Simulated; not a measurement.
# CHSi (doublet): trial inputs and their diagnosis at distance Si1–C2 = 1.896 Å

2 inputs are run for CHSi (doublet) as typed; the log has to tell whether the result can be used and what must change.

Computed with an electronic-structure code, Gaussian basis. Level: the settings change from run to run.

33 further runs of the same task are left out: 8 for a known fault of the program, 23 that didn't finish, 2 set aside as unsound or not needed.

### Step 1. What is computed

The geometry derives from a PBE0/def2-TZVP stationary point (not a proven minimum). One bond is set to the value named and the two fragments are kept rigid.

3 atoms, charge 0, spin multiplicity 2.

Atoms are counted from 1 here; the program's logs count them from 0.

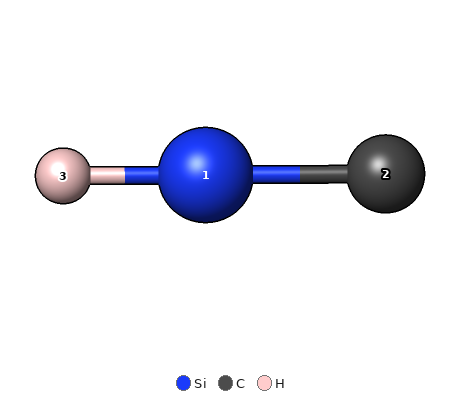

The structure; silicon blue, carbon dark grey, hydrogen pink; atoms are numbered from 1 in the order of the file.

### Step 2. Try 1

Contents of in.yaml:

```yaml
crystal:
  periodic: [false, false, false]
  atoms:
    - {symbol: Si, position_ang: [0.000000, 0.000000, 0.132156]}
    - {symbol: C, position_ang: [0.000000, 0.000000, -1.763844]}
    - {symbol: H, position_ang: [0.000000, 0.000000, 1.631689]}
basis:
  gaussian: {orbitals: 6-31G}
magnetization: {spin_polarized: false, initial_magnetization: 1}
hamiltonian: {xc: r2scan}
correlation: {method: sc_nevpt2, electrons: valence, active_space: {window: {electrons: 3, orbitals: 3}}}
accuracy: high
```

Started as:

```bash
dft run in.yaml --threads 1 --pin off --events-out ev --progress --plain --max-ram 2393MiB
```

Standard output:

```text
Error: invalid value for `correlation.active_space`: it starts from restricted Hartree–Fock orbitals; set hamiltonian.xc: hf without magnetization.spin_polarized
```

Wall time 0.03 s (1 thread of Arm Neoverse V1, shared host).

What is wrong: The run was refused. An active space is asked on a functional's orbitals. Fix: start from Hartree-Fock.

### Step 3. Try 2

Contents of in.yaml:

```yaml
crystal:
  periodic: [false, false, false]
  atoms:
    - {symbol: Si, position_ang: [0.300000, 0.050000, -1.463844]}
    - {symbol: C, position_ang: [0.000000, 0.000000, -1.763844]}
    - {symbol: H, position_ang: [0.000000, 0.000000, 1.631689]}
basis:
  gaussian: {orbitals: 6-31G}
magnetization: {spin_polarized: true, initial_magnetization: 1}
hamiltonian: {xc: hf}
output: {forces: true, orbitals: {seedname: orbitals}}
```

Same command.

Standard output, shortened:

```text
Functional definition: HF
  name "HF"
  cite "Fock, Z. Phys. 61, 126 (1930) doi:10.1007/BF01340294"
  parent pbe
[...]
305 factors; integrals over basis functions are off by at most 1.7e-4 eV
[...]
mean field -8475.30209214 eV, -311.4616071201 hartree, gradient 3.8e-5 eV, S^2 0.750808; 0 other end points of the search recorded, 0 dependent functions left out
[...]
reference -8475.30209214 eV, -311.4616071201 hartree; 11, 10 occupied and 13, 14 virtual orbitals, 305 factors
Total energy: -8475.30209214 eV, -311.4616071201 hartree
Atom 0 at     0.300000     0.050000    -1.463844 Å, force  1953.842739   325.640456  1953.599710 eV/Å
Atom 1 at     0.000000     0.000000    -1.763844 Å, force -1953.821267  -325.636878 -1953.706660 eV/Å
Atom 2 at     0.000000     0.000000     1.631689 Å, force    -0.021472    -0.003579     0.106950 eV/Å
Dipole moment:    -0.071411    -0.011902    -0.060661 e Å
```

Run time: 0.27 s. Hardware: 1 thread of Arm Neoverse V1, shared host.

Diagnosis: The run converged, which proves nothing about the input. One atom lies on top of another. The shortest distance is 0.43 Å, against 1.50 Å in the geometry of step 1. Its energy belongs to another geometry. Fix: restore its position.

### Step 4. Summary

```csv
try,level,ended,cause,time
1,"NEVPT2(3,3)/6-31G",refused,an active space is asked on a functional's orbitals,0.03 s
2,HF/6-31G,converged,one atom lies on top of another,0.27 s
```

1 refused, 1 converged. The input that converges on a wrong geometry or spin is the dangerous one: no error points at it, so geometry and ⟨S²⟩ have to be checked.
